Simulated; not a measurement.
The calculation's input:

```
crystal:
  lattice:
    - [2.5062420985, 1.4469795503, 4.5870913715]
    - [-2.5062420985, 1.4469795503, 4.5870913715]
    - [0.0, -2.8939591005, 4.5870913715]
  atoms:
    - { symbol: Li, position: [0.2820532489, 0.2820532489, 0.2820532489] }
    - { symbol: Li, position: [0.7820532489, 0.7820532489, 0.7820532489] }
    - { symbol: Nb, position: [0.998542538, 0.998542538, 0.998542538] }
    - { symbol: Nb, position: [0.498542538, 0.498542538, 0.498542538] }
    - { symbol: O, position: [0.1062571809, 0.3667678423, 0.71804919] }
    - { symbol: O, position: [0.71804919, 0.1062571809, 0.3667678423] }
    - { symbol: O, position: [0.3667678423, 0.71804919, 0.1062571809] }
    - { symbol: O, position: [0.21804919, 0.8667678423, 0.6062571809] }
    - { symbol: O, position: [0.8667678423, 0.6062571809, 0.21804919] }
    - { symbol: O, position: [0.6062571809, 0.21804919, 0.8667678423] }
basis:
  ecutwfc: 520.0
kpoints:
  mp_grid: { grid: [6, 6, 6] }
hamiltonian:
  xc: lda
  pseudopotentials: { kind: paw, paw: { folder: soft_1 } }
scf:
  occupations: { method: gaussian, width: 0.05 }
output:
  forces: true
  stress: true
  eigenvalues: true
  write_density: true
  write_potential: true
  elf: true
  volumetric_format: npy
```

Command:

```sh
dft run input.yaml --threads 4 --pin off --max-ram 8192MiB --backend cpu --events-out ev --progress --plain --runs-dir out
```

Below, planes, directions and counts refer to the conventional cell (a = 5.01 Å, b = 5.01 Å, c = 13.76 Å, α = 90.00°, β = 90.00°, γ = 120.00°).

Space group R3c; a point of a scan over the structure, not its minimum; computed pressure about 4 GPa in this cell; PAW files of the earlier set (soft_1).

Computed with DFT LDA, scalar-relativistic, plane waves, PAW.

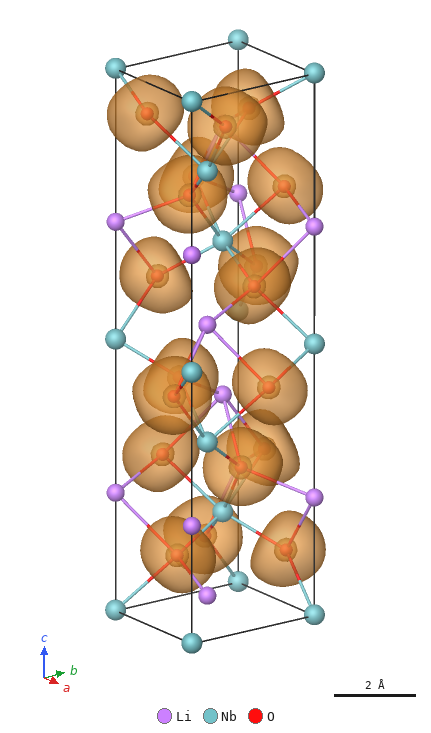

LiNbO3. Isosurface of the electron localisation function at 0.6 (orange), seen slightly off an axis. Core shells and regions of very low density are left out. Sticks mark near contacts.

Core electrons are frozen (PAW), and the valence fields are smoothed inside the atomic spheres.

Q: Describe the localisation domains.

A: At this value the surface marks out 18 regions wrapped around O (the valence shell of each), counted in one cell of 30 atoms. Regions shared between cells count once.

Values along the shortest contacts:
Nb–O (1.87 Å): the ELF peaks at about 0.80 in the valence shell of O, 0.5 Å from its nucleus, and drops to about 0.30 between the two atoms; no shared electron pair shows on this line. Li–O (1.99 Å): the ELF peaks at about 0.85 in the valence shell of O, 0.6 Å from its nucleus, and falls to about 0.05 next to Li (an ionic contact with no shared pair).

Q: Does the calculation make it a metal, or give it a gap?

A: It is gapped, with a Kohn–Sham gap of 3.6 eV on the k-point mesh, an upper bound to the gap of this method.

Cost: the LDA single point behind this (10 atoms in its input) took 4.6 s of wall time on 4 threads of Arm Neoverse V2, with a peak memory of 0.5 GiB. The host was shared, and the program was a development build.
